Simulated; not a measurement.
# GaN: the best doping with holes

GaN, cubic, space group F4̄3m (No. 216), a = 4.455 Å, at 300 K. Bands from the unnamed code (PBE and spin–orbit coupling, 22 × 22 × 22 k-points) were interpolated to a fine mesh. The Boltzmann equation is solved for rigid bands with a constant relaxation time τ. The cell was relaxed with LDA.

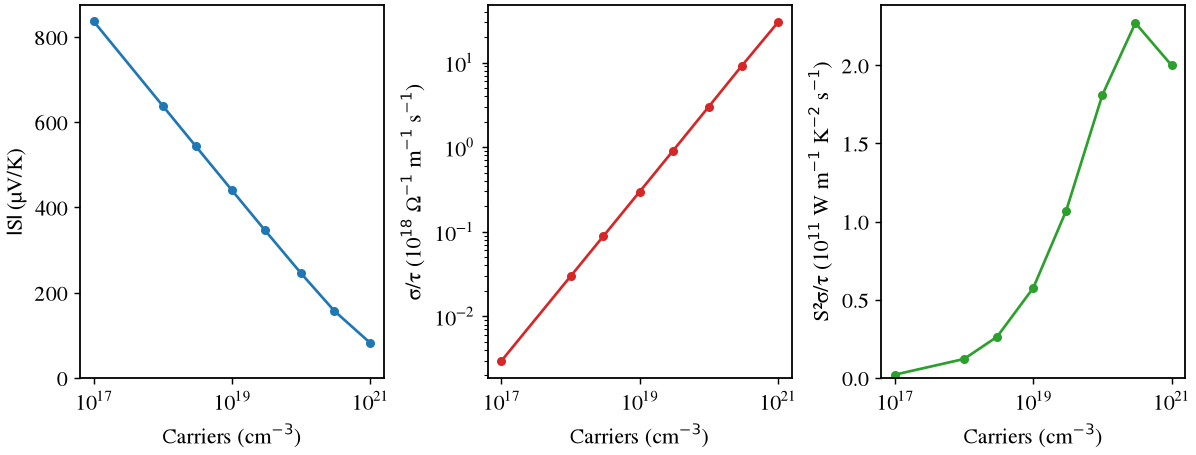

More holes conduct better but lower |S|; S²σ weighs the two. Of the dopings shown, 3 × 10²⁰ cm⁻³ gives the largest S²σ/τ, 2.27 × 10¹¹ W m⁻¹ K⁻² s⁻¹, with |S| = 158 µV/K. To turn this into a power factor one needs τ, which these bands don't give: with τ = 10 fs it would be 23 µW cm⁻¹ K⁻². Whether the crystal can be doped that far is another question. GaN usually takes another structure.

Values given without a source come from calculations.

Wall times in the study that this comes from, which may hold more runs than are used here (unnamed code, PBE, spin-orbit, GaN, 2 atoms, k-mesh 10×10×10, cutoff 420 eV), all on 2 threads of Arm Neoverse V1, shared host:

| run | dense mesh | runs | wall time |
| --- | --- | --- | --- |
| SCF | – | 2 | 4 to 4.8 s each |
| SCF, dense-mesh levels and bands, from a saved state | 22×22×22 | 1 | 30 s |
| SCF and states at listed k-points, from a saved state | – | 1 | 13 s |
